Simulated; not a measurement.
Geometry relaxation of GaP (part 1 of 3)

GaP (32 atoms in the cell), computed with DFT PBEsol, scalar-relativistic, plane waves, PAW, no spin polarisation.

The structure derives from a Materials Project entry. It belongs to a series of runs on one base structure; here: the perfect supercell shaken and relaxed.

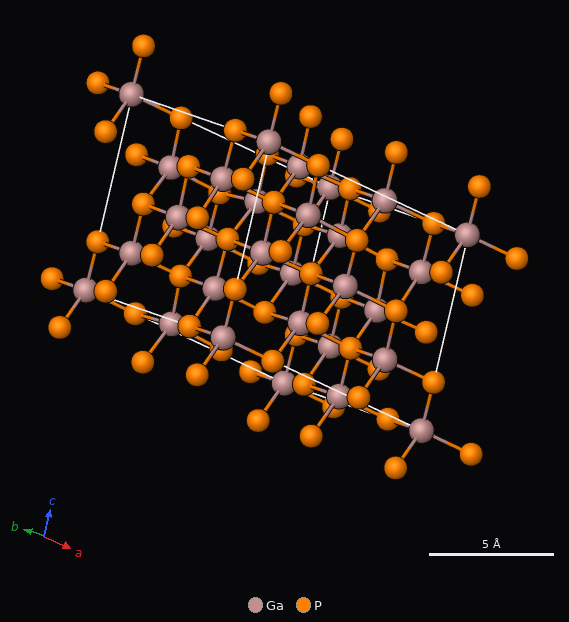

*The starting structure (ball-and-stick view of the cell of the calculation, seen at an oblique angle; bonded neighbours outside the cell are drawn too). An atom can appear more than once, as a periodic image.*

Near neighbours in the periodic cell (some may lie outside the picture): Ga has 4 P at 2.26 to 2.48 Å; P has 4 Ga at 2.26 to 2.48 Å.

## The input
```yaml
crystal:
  lattice:
    - [-5.4384489043, 5.4384489043, -5.4384489043]
    - [-5.4384489043, -5.4384489043, 5.4384489043]
    - [5.4384489043, 5.4384489043, 5.4384489043]
  atoms:
    - { symbol: Ga, position: [0.2490168387, 0.2427374371, 0.4952414485] }
    - { symbol: Ga, position: [-0.0023029688, 0.4941254578, 0.4954082777] }
    - { symbol: Ga, position: [-0.0030209754, 0.2532369606, 0.7496427785] }
    - { symbol: Ga, position: [0.7525306557, 0.7562008745, 0.5046828991] }
    - { symbol: Ga, position: [0.7601512722, 0.5075209266, 0.7610573402] }
    - { symbol: Ga, position: [0.7532581784, 0.2495200288, -0.0004622003] }
    - { symbol: Ga, position: [0.4970241026, 0.000662418, 0.5011088088] }
    - { symbol: Ga, position: [0.5092910019, 0.7477284349, 0.7577230399] }
    - { symbol: Ga, position: [0.4962914287, 0.4969007481, -0.0080193805] }
    - { symbol: Ga, position: [0.502859585, 0.2539964852, 0.2540318371] }
    - { symbol: Ga, position: [0.250208622, -0.0035082263, 0.7476616524] }
    - { symbol: Ga, position: [0.2556724692, 0.7537072435, 0.0100050441] }
    - { symbol: Ga, position: [0.2378992384, 0.4907593508, 0.246767669] }
    - { symbol: Ga, position: [-0.0042592854, -0.0006569433, -0.000287101] }
    - { symbol: Ga, position: [-0.0023274053, 0.7502393588, 0.2497953037] }
    - { symbol: Ga, position: [0.7595636024, 0.0068488255, 0.2481894302] }
    - { symbol: P, position: [0.0016025659, 0.0031213166, 0.2487055485] }
    - { symbol: P, position: [0.7570703627, 0.2534624902, 0.2459504421] }
    - { symbol: P, position: [0.7492853145, -0.0063402112, 0.4954811183] }
    - { symbol: P, position: [0.499089181, 0.5051446109, 0.2455644772] }
    - { symbol: P, position: [0.5009294283, 0.2563292721, 0.5045000459] }
    - { symbol: P, position: [0.492739054, -0.0122306568, 0.735496334] }
    - { symbol: P, position: [0.2490274783, 0.758783987, 0.2504577488] }
    - { symbol: P, position: [0.2527353923, 0.5037153118, 0.5022713432] }
    - { symbol: P, position: [0.2476631305, 0.2437933089, 0.7518051008] }
    - { symbol: P, position: [0.2472795199, 0.0013758481, -0.0017710243] }
    - { symbol: P, position: [-0.005227104, 0.7450104459, 0.500483757] }
    - { symbol: P, position: [-0.0022809463, 0.5038442645, 0.7524886634] }
    - { symbol: P, position: [0.0015942231, 0.2521970511, -0.0003243448] }
    - { symbol: P, position: [0.7503849919, 0.7511379796, 0.7525261097] }
    - { symbol: P, position: [0.7490275035, 0.4969315413, -0.0014544945] }
    - { symbol: P, position: [0.5046744748, 0.7455962584, -0.0025854587] }
basis:
  ecutwfc: 420
  xc_grid: 2
kpoints:
  mp_grid: { grid: [2, 2, 2], shift: [0.5, 0.5, 0.5] }
hamiltonian:
  xc: pbesol
scf:
  occupations: { method: gaussian, width: 0.02 }
output:
  forces: true
  stress: false
  eigenvalues: true
relax:
  adjacent_minimum: "off"
  f_tol: 0.03
  max_steps: 25
```

Hardware: 8 threads of Arm Neoverse V1, 24 GiB of memory available, shared host.

Command:
```bash
dft run input.yaml --threads 8 --pin off --max-ram 16384MiB --backend cpu --events-out ev --progress --plain --runs-dir out
```

## Output
```
Engine: dft, aarch64-unknown-linux-gnu
Pseudopotentials: kind: paw
Pseudopotential: Ga, paw, valence charge 13, recommended cutoff 420 eV (normal), Ga.paw
Pseudopotential: P, paw, valence charge 5, recommended cutoff 420 eV (normal), P.paw
Functional definition: PBEsol
  exchange = pbesol_x
  correlation = pbesol_c
Crystal: 32 atoms, lattice volume = 643.406 Å³
Basis set: ecut = 420 eV, 12623 PW (Γ), exchange–correlation on 128×128×128 points (8 copies of the dense FFT grid, shifted against one another)
Bands: 176, of which v1, the nominal top of the filled ones, is band 144 counted from 1 (143 counted from 0)
Symmetry: 1 space group operations
Space group: P1 (ITA 1), of the structure as read, at distance tolerance 8.6e-5 Å
k-points: 4 of 8 (time reversal used)
Non-local potential: Ga, projectors of the file, l = 0: 2, l = 1: 2, l = 2: 3, l = 3: 1
Non-local potential: P, projectors of the file, l = 0: 2, l = 1: 2, l = 2: 2
PAW form: soft (Blöchl's): semilocal exchange-correlation on the pseudo side does not see the compensation charge
PAW frozen core: Ga, regenerated for the run's functional, and the local potential with it (the file was generated under x = pbe(κ = 0.804, μ = 0.2195149727645171), c = pbe(β = 0.06672455060314922))
PAW frozen core: P, regenerated for the run's functional, and the local potential with it (the file was generated under x = pbe(κ = 0.804, μ = 0.2195149727645171), c = pbe(β = 0.06672455060314922))
PAW one-centre angular grid: Ga, 590 points (default); XC on 64 Gauss nodes
PAW one-centre angular grid: P, 110 points (default); XC on 64 Gauss nodes
Initial density: superposition of atomic densities (neutral atoms: chi_scale 0, normalization atom), corrected by the library's trained network
Initial wavefunctions: pseudopotential atomic-orbital guess
Functional: x = pbesol(κ = 0.804, μ = 0.12345679012345678), c = pbesol(β = 0.046)
SCF iter   1: F=—  HF=-71744.266441 eV  |F-HF|=—  |Δ(HF+E_count)|=         —  Δρ=4.75e-3  dr2=2.02e-1  ethr=1.77e-3  ⟨swp⟩=7.8  Hψ=2915  notcnv=0  defer=5
preconditioner: auto → Resta (q_TF=auto, 2.386 Å⁻¹)  ε∞=4.2  [insulator: Δε(μ)=1.955 eV  Ē_g=13.861 eV  σ=0.020 eV  W_gap=1.00  n_scr=140 (ndim 8)  ℏωp=24.8 eV  f_vac=0.012  D(μ)=0.00/eV (n_scr^D=0)  ε∞_Penn≈4.2]
SCF iter   2: F=—  HF=-71744.211688 eV  |F-HF|=—  |Δ(HF+E_count)|=   5.48e-2  Δρ=2.06e-3  dr2=4.50e-2  ethr=7.03e-5  ⟨swp⟩=3.0  Hψ=1327  notcnv=0  defer=96
SCF iter   3: F=—  HF=-71744.203586 eV  |F-HF|=—  |Δ(HF+E_count)|=   8.10e-3  Δρ=5.95e-4  dr2=3.18e-3  ethr=1.56e-5  ⟨swp⟩=2.2  Hψ=900  notcnv=0  defer=96
SCF iter   4: F=—  HF=-71744.203471 eV  |F-HF|=—  |Δ(HF+E_count)|=   1.15e-4  Δρ=3.20e-4  dr2=7.52e-4  ethr=1.10e-6  ⟨swp⟩=2.0  Hψ=1200  notcnv=0  defer=96
SCF iter   5: F=—  HF=-71744.203748 eV  |F-HF|=—  |Δ(HF+E_count)|=   2.77e-4  Δρ=8.27e-5  dr2=6.10e-5  ethr=2.61e-7  ⟨swp⟩=2.0  Hψ=1184  notcnv=0  defer=96
SCF iter   6: F=-71744.203807 eV  HF=-71744.203805 eV  |F-HF|=1.64e-6  |Δ(HF+E_count)|=   5.77e-5  Δρ=1.97e-5  dr2=3.45e-6  ethr=7.81e-9  ⟨swp⟩=12.5  Hψ=3426  notcnv=0
SCF 1 converged in 6 iterations: F = -71744.203807 eV  dr2 = 3.45e-6
  greatest PAW one-centre occupation: 0.994 electrons in one spin orbital (limit 2), on the Ga atom at site 12 (counted from 0), in its partial waves of l = 2
relax step   1: F+E_penalty+E_count = -71744.20380707 eV  Δ(F+E_penalty+E_count) = +0.000e0 eV  max|allowed force component| = 1.274e0 eV/Å  Δτ_max = 0.0000 Å  (6 SCF iters, dr2 threshold 2.25e-5 eV, accepted)
Initial density: handed on by an earlier stage of this run
Initial wavefunctions: those handed on with the density
iter 1 solved again at ethr=3.37e-5 eV; its pass at ethr=3.10e-3 eV (dr2=9.71e-2 eV) is discarded
SCF iter   1: F=—  HF=-71744.817846 eV  |F-HF|=—  |Δ(HF+E_count)|=         —  Δρ=5.05e-3  dr2=9.67e-2  ethr=3.37e-5  ⟨swp⟩=2.0  Hψ=2379  notcnv=0  defer=88
preconditioner: auto → Resta (q_TF=auto, 2.386 Å⁻¹)  ε∞=4.2  [insulator: Δε(μ)=2.133 eV  Ē_g=13.895 eV  σ=0.020 eV  W_gap=1.00  n_scr=140 (ndim 8)  ℏωp=24.8 eV  f_vac=0.004  D(μ)=0.00/eV (n_scr^D=0)  ε∞_Penn≈4.2]
SCF iter   2: F=—  HF=-71744.802474 eV  |F-HF|=—  |Δ(HF+E_count)|=   1.54e-2  Δρ=2.64e-3  dr2=2.44e-2  ethr=3.36e-5  ⟨swp⟩=2.2  Hψ=693  notcnv=0  defer=88
SCF iter   3: F=—  HF=-71744.799199 eV  |F-HF|=—  |Δ(HF+E_count)|=   3.28e-3  Δρ=3.25e-4  dr2=5.43e-4  ethr=8.46e-6  ⟨swp⟩=2.0  Hψ=848  notcnv=0  defer=88
SCF iter   4: F=—  HF=-71744.799212 eV  |F-HF|=—  |Δ(HF+E_count)|=   1.29e-5  Δρ=1.57e-4  dr2=1.21e-4  ethr=1.89e-7  ⟨swp⟩=2.0  Hψ=1192  notcnv=0  defer=88
SCF iter   5: F=-71744.799127 eV  HF=-71744.799128 eV  |F-HF|=6.58e-7  |Δ(HF+E_count)|=   8.39e-5  Δρ=4.28e-5  dr2=1.34e-5  ethr=3.47e-8  ⟨swp⟩=12.8  Hψ=3919  notcnv=0
SCF 2 converged in 5 iterations: F = -71744.799127 eV  dr2 = 1.34e-5
relax step   2: F+E_penalty+E_count = -71744.79912706 eV  Δ(F+E_penalty+E_count) = -5.953e-1 eV  max|allowed force component| = 4.808e-1 eV/Å  Δτ_max = 0.1158 Å  (5 SCF iters, dr2 threshold 1.00e-4 eV, accepted)
SCF iter   1: F=—  HF=-71744.887645 eV  |F-HF|=—  |Δ(HF+E_count)|=         —  Δρ=2.89e-3  dr2=2.30e-2  ethr=7.63e-5  ⟨swp⟩=5.5  Hψ=1780  notcnv=0  defer=88
preconditioner: auto → Resta (q_TF=auto, 2.386 Å⁻¹)  ε∞=4.2  [insulator: Δε(μ)=2.176 eV  Ē_g=13.899 eV  σ=0.020 eV  W_gap=1.00  n_scr=140 (ndim 8)  ℏωp=24.8 eV  f_vac=0.004  D(μ)=0.00/eV (n_scr^D=0)  ε∞_Penn≈4.2]
SCF iter   2: F=—  HF=-71744.883990 eV  |F-HF|=—  |Δ(HF+E_count)|=   3.65e-3  Δρ=1.43e-3  dr2=4.65e-3  ethr=8.00e-6  ⟨swp⟩=2.8  Hψ=1154  notcnv=0  defer=88
SCF iter   3: F=—  HF=-71744.884014 eV  |F-HF|=—  |Δ(HF+E_count)|=   2.44e-5  Δρ=2.02e-4  dr2=1.83e-4  ethr=1.61e-6  ⟨swp⟩=2.0  Hψ=1156  notcnv=0  defer=88
SCF iter   4: F=—  HF=-71744.884038 eV  |F-HF|=—  |Δ(HF+E_count)|=   2.39e-5  Δρ=8.24e-5  dr2=3.41e-5  ethr=6.35e-8  ⟨swp⟩=2.0  Hψ=1192  notcnv=0  defer=88
SCF iter   5: F=-71744.884014 eV  HF=-71744.884018 eV  |F-HF|=3.11e-6  |Δ(HF+E_count)|=   2.08e-5  Δρ=2.69e-5  dr2=4.22e-6  ethr=5.02e-9  ⟨swp⟩=14.2  Hψ=3699  notcnv=0
SCF 3 converged in 5 iterations: F = -71744.884014 eV  dr2 = 4.22e-6
  greatest PAW one-centre occupation: 0.994 electrons in one spin orbital (limit 2), on the Ga atom at site 9 (counted from 0), in its partial waves of l = 2
relax step   3: F+E_penalty+E_count = -71744.88401444 eV  Δ(F+E_penalty+E_count) = -8.489e-2 eV  max|allowed force component| = 8.597e-3 eV/Å  Δτ_max = 0.0534 Å  (5 SCF iters, dr2 threshold 1.45e-5 eV, accepted)
iter 1 solved again at ethr=1.47e-9 eV; its pass at ethr=3.10e-3 eV (dr2=4.23e-6 eV) is discarded
SCF iter   1: F=—  HF=-71744.884005 eV  |F-HF|=—  |Δ(HF+E_count)|=         —  Δρ=2.69e-5  dr2=4.23e-6  ethr=1.47e-9  ⟨swp⟩=1.0  Hψ=1656  notcnv=0
preconditioner: auto → Resta (q_TF=auto, 2.386 Å⁻¹)  ε∞=4.2  [insulator: Δε(μ)=2.176 eV  Ē_g=13.889 eV  σ=0.020 eV  W_gap=1.00  n_scr=140 (ndim 8)  ℏωp=24.8 eV  f_vac=0.005  D(μ)=0.00/eV (n_scr^D=0)  ε∞_Penn≈4.2]
SCF iter   2: F=—  HF=-71744.884017 eV  |F-HF|=—  |Δ(HF+E_count)|=   1.23e-5  Δρ=1.43e-5  dr2=1.36e-6  ethr=1.47e-9  ⟨swp⟩=2.0  Hψ=1191  notcnv=0
SCF iter   3: F=—  HF=-71744.884017 eV  |F-HF|=—  |Δ(HF+E_count)|=   2.95e-7  Δρ=8.38e-6  dr2=5.70e-7  ethr=4.74e-10  ⟨swp⟩=2.0  Hψ=931  notcnv=0
SCF iter   4: F=-71744.884018 eV  HF=-71744.884018 eV  |F-HF|=3.65e-9  |Δ(HF+E_count)|=   3.54e-7  Δρ=1.50e-6  dr2=1.48e-8  ethr=3.47e-11  ⟨swp⟩=4.5  Hψ=2835  notcnv=0
SCF 4 converged in 4 iterations: F = -71744.884018 eV  dr2 = 1.48e-8
relax step   4: F+E_penalty+E_count = -71744.88401751 eV  Δ(F+E_penalty+E_count) = -3.068e-6 eV  max|allowed force component| = 8.661e-3 eV/Å  Δτ_max = 0.0000 Å  (4 SCF iters, accepted)
```

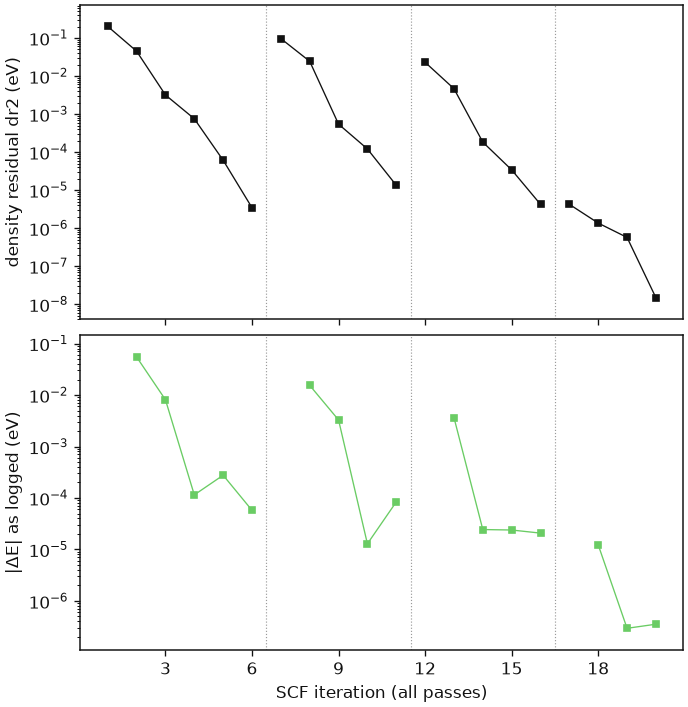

*Convergence of the self-consistent field: density residual dr2 and size of the energy change against the SCF iteration. The dotted lines part the SCF passes of the relaxation: geometry steps, rejected trials and re-solves on a re-selected basis.*

The passes take 6, 5, 5 and 4 iterations.

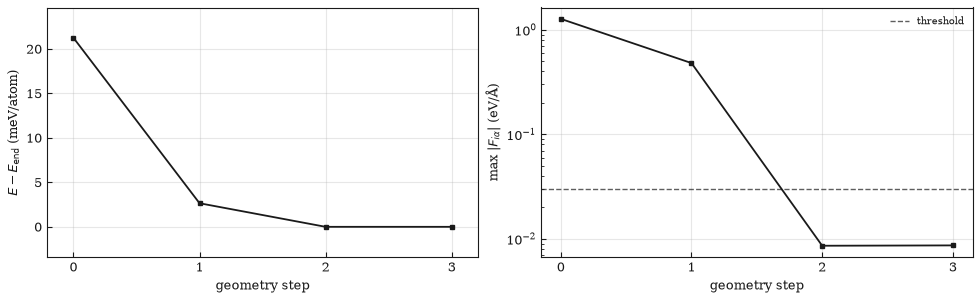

*Progress of the relaxation, step by step (the first geometry is step 0 here and step 1 in the log).*

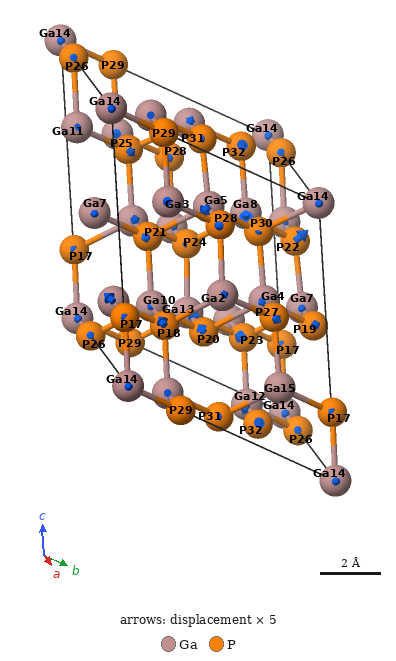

*The starting structure with the displacements as blue arrows, magnified 5 times (ball-and-stick view of the cell of the calculation, seen slightly off an axis).*

After 3 geometry steps the energy has fallen by 21.3 meV per atom. Largest force component: 1.3 eV/Å at the start, 0.0087 eV/Å at the end. P22 moves most: 0.12 Å. By element the largest moves are P 0.12 Å, Ga 0.11 Å. The cell doesn't change. Among the contacts that change: Ga13–P23 2.480 → 2.355 Å, Ga6–P22 2.469 → 2.355 Å, Ga7–P22 2.264 → 2.354 Å, Ga12–P23 2.272 → 2.354 Å. Among the angles that change: P22–Ga8–P24 102.8° → 109.5°, Ga7–P22–Ga8 114.8° → 109.5°, P24–Ga13–P29 114.7° → 109.5°. The space group (tolerance 0.01 Å) goes from P1 (No. 1) to F-43m (No. 216). (Atoms are counted from 1 in the order of the input.)

```
SCF converged after 4 iterations
Free energy (F): -71744.884018 eV
Harris-Foulkes:  -71744.884018 eV  (|F-HF|=3.65e-9)
Internal energy: -71744.884018 eV  (E = F + TS)
E sigma→0 (E₀):  -71744.884018 eV
Fermi energy:    7.501876 eV
--- Per-component energies (eV) ---
  E_band       = -945.188680
  E_kinetic    = 2980.847442
  E_local      = -35157.207010  (includes V_loc(G=0)·N_el)
  E_nonlocal   = 7361.556516
  E_hartree    = 16238.561211
  E_xc         = -2076.215777
  E_vxc        = -1906.082074  (∫ρ·V_xc dr)
  E_paw        = -40058.110101  (= ΣΔE_a)
  E_vpaw       = -6701.424402  (= ΣTr[D̂ρ^β])
  E_aug_tail   = -0.001623  (compensation charges beyond the density's cutoff)
  E_ewald      = -21048.859858
  E_core_change = 14.545182  (= ΣΔE_core)
  E_smearing   = -0.000000  (= −TS)
  E_closure    = -0.000000  (closes the sum)
  Σ components = -71744.884018   (vs F -71744.884018, Δ=0.00e0)
--- Forces (eV/Å), atoms counted from 1 ---
  atom   1  Ga     0.00458103    -0.00043749     0.00313756
  atom   2  Ga    -0.00105930     0.00569318     0.00271607
  atom   3  Ga    -0.00108175     0.00041338    -0.00063797
  atom   4  Ga     0.00781675     0.00583042    -0.00424868
  atom   5  Ga     0.00284244    -0.00656977     0.00445778
  atom   6  Ga     0.00122456     0.00012005    -0.00145767
  atom   7  Ga    -0.00866097    -0.00041852    -0.00182824
  atom   8  Ga    -0.00202629    -0.00200454    -0.00079686
  atom   9  Ga    -0.00208073     0.00591917     0.00041048
  atom  10  Ga    -0.00107775     0.00170143    -0.00254353
  atom  11  Ga     0.00231312    -0.00284889     0.00033942
  atom  12  Ga    -0.00199449    -0.00394740    -0.00504016
  atom  13  Ga    -0.00330834    -0.00019169     0.00252104
  atom  14  Ga    -0.00174590     0.00494460     0.00376739
  atom  15  Ga    -0.00300535     0.00281935    -0.00073144
  atom  16  Ga     0.00214299    -0.00527689     0.00410684
  atom  17  P     -0.00066813    -0.00119066     0.00017999
  atom  18  P     -0.00116473     0.00217684    -0.00111040
  atom  19  P     -0.00120729     0.00021828    -0.00017197
  atom  20  P      0.00174601    -0.00071576    -0.00204913
  atom  21  P      0.00204517    -0.00269071    -0.00292476
  atom  22  P      0.00198551    -0.00054102     0.00289446
  atom  23  P     -0.00010171    -0.00019710     0.00426382
  atom  24  P     -0.00034613    -0.00244884    -0.00130073
  atom  25  P     -0.00092842     0.00145556     0.00120868
  atom  26  P     -0.00022025     0.00048968     0.00029474
  atom  27  P     -0.00014389    -0.00147245     0.00033834
  atom  28  P      0.00231902     0.00136548    -0.00149577
  atom  29  P      0.00104210    -0.00281532    -0.00076184
  atom  30  P     -0.00067690     0.00035688    -0.00102685
  atom  31  P     -0.00112262     0.00021687    -0.00225613
  atom  32  P      0.00256326     0.00004777    -0.00025386
  max |Σ_I F_I| component: 1.87e-6 eV/Å
--- Band table (eV) ---
  k-point 0: bands = ["-7.5812", "-7.5810", "-7.5810", "-7.5809", "-7.5809", "-7.5808", "-7.5808", "-7.5808", "-7.5807", "-7.5807", "-7.5807", "-7.5806", "-7.5309", "-7.5309", "-7.5308", "-7.5308", "-7.4705", "-7.4704", "-7.4704", "-7.4703", "-7.4703", "-7.4703", "-7.4702", "-7.4702", "-7.4459", "-7.4458", "-7.4458", "-7.4458", "-7.4457", "-7.4457", "-7.4457", "-7.4457", "-7.4456", "-7.4456", "-7.4456", "-7.4455", "-7.4376", "-7.4375", "-7.4375", "-7.4374",
      "-7.4374", "-7.4374", "-7.4374", "-7.4374", "-7.4373", "-7.4373", "-7.4372", "-7.4372", "-7.3991", "-7.3990", "-7.3990", "-7.3990", "-7.3989", "-7.3989", "-7.3989", "-7.3988", "-7.3988", "-7.3988", "-7.3988", "-7.3987", "-7.3823", "-7.3823", "-7.3822", "-7.3822", "-7.3821", "-7.3821", "-7.3820", "-7.3820", "-7.3706", "-7.3706", "-7.3705", "-7.3705", "-7.3704", "-7.3704", "-7.3704", "-7.3703", "-7.3703", "-7.3703", "-7.3703", "-7.3702",
      "-4.7038", "-4.7035", "-4.7033", "-4.7030", "-3.0587", "-3.0585", "-3.0582", "-3.0581", "-3.0580", "-3.0578", "-3.0577", "-3.0575", "-3.0574", "-3.0573", "-3.0571", "-3.0570", "0.8784", "0.8785", "0.8788", "0.8792", "0.8793", "0.8796", "0.8797", "0.8800", "0.8804", "0.8805", "0.8809", "0.8811", "3.1517", "3.1519", "3.1520", "3.1522", "3.7699", "3.7701", "3.7702", "3.7704", "3.7705", "3.7707", "3.7708", "3.7710",
      "3.7711", "3.7712", "3.7714", "3.7715", "5.0061", "5.0064", "5.0064", "5.0065", "5.0069", "5.0070", "5.0071", "5.0074", "5.0075", "5.0077", "5.0078", "5.0080", "6.4019", "6.4023", "6.4025", "6.4027", "6.4028", "6.4030", "6.4033", "6.4034", "9.1740", "9.1741", "9.1742", "9.1744", "9.4276", "9.4280", "9.4281", "9.4283", "9.4286", "9.4289", "9.4292", "9.4293", "9.4296", "9.4297", "9.4301", "9.4303",
      "11.7574", "11.7576", "11.7577", "11.7579", "11.7579", "11.7581", "11.7584", "11.7585", "11.9442", "11.9446", "11.9455", "11.9458", "11.9464", "11.9468", "11.9471", "11.9475"]
```

Time and hardware: the PBEsol relaxation behind this (32 atoms in its input) needed 52 s (wall time) on 8 threads of Arm Neoverse V1. The machine was shared with other jobs. The program was a development build.
